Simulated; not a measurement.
# Density of states and valence spectrum of PtAs₂

Sperrylite (PtAs₂) in the cubic space group Pa3̄; a = 5.966 Å. A PBEsol calculation by the program (a plane-wave cutoff of 420 eV and 6 × 6 × 6 k-points); the density of states was taken on 10 × 10 × 10 k-points. Each shell's density of states is weighted with its atomic cross section and its angular factor (linearly polarised light, analyser at 10°) and broadened (Gaussian of 0.3 eV, Lorentzian of 0.2 eV growing by 0.03 eV per eV of depth).

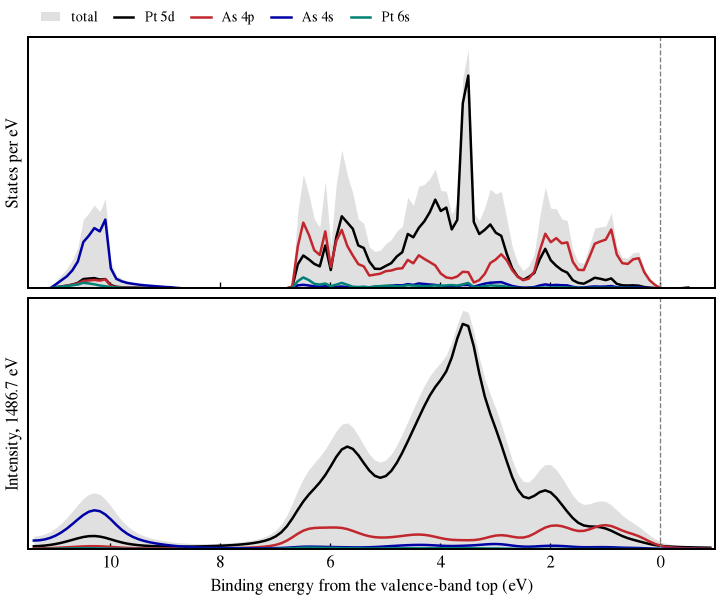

Of the filled states in the plot 48 % are Pt 5d, but they give 75 % of the intensity that these states yield at 1486.7 eV, since their cross section per electron is the larger one. In the plot the spectrum peaks at 2.1 eV (Pt 5d, 70 %), 3.6 eV (Pt 5d, 94 %), 5.7 eV (Pt 5d, 82 %) and 10.3 eV (As 4s, 69 %). Another strong line lies outside the plot: As 3d at 35.6 eV. Measured levels of such inner shells lie deeper. Deeper filled states (mostly As 4s, near 13.0 eV) aren't shown.

Measured spectra hold satellites and a background too, and their peaks are shifted by self-energy effects. Spin–orbit coupling is left out; with Pt it would split and shift some states.

Measured cost: 20 s on 4 threads of AMD EPYC 9B45 (Zen 5), shared host (SCF, bands and DOS, PBEsol, As2Pt, 12 atoms, k-mesh 6×6×6, cutoff 420 eV, dense mesh 10×10×10).
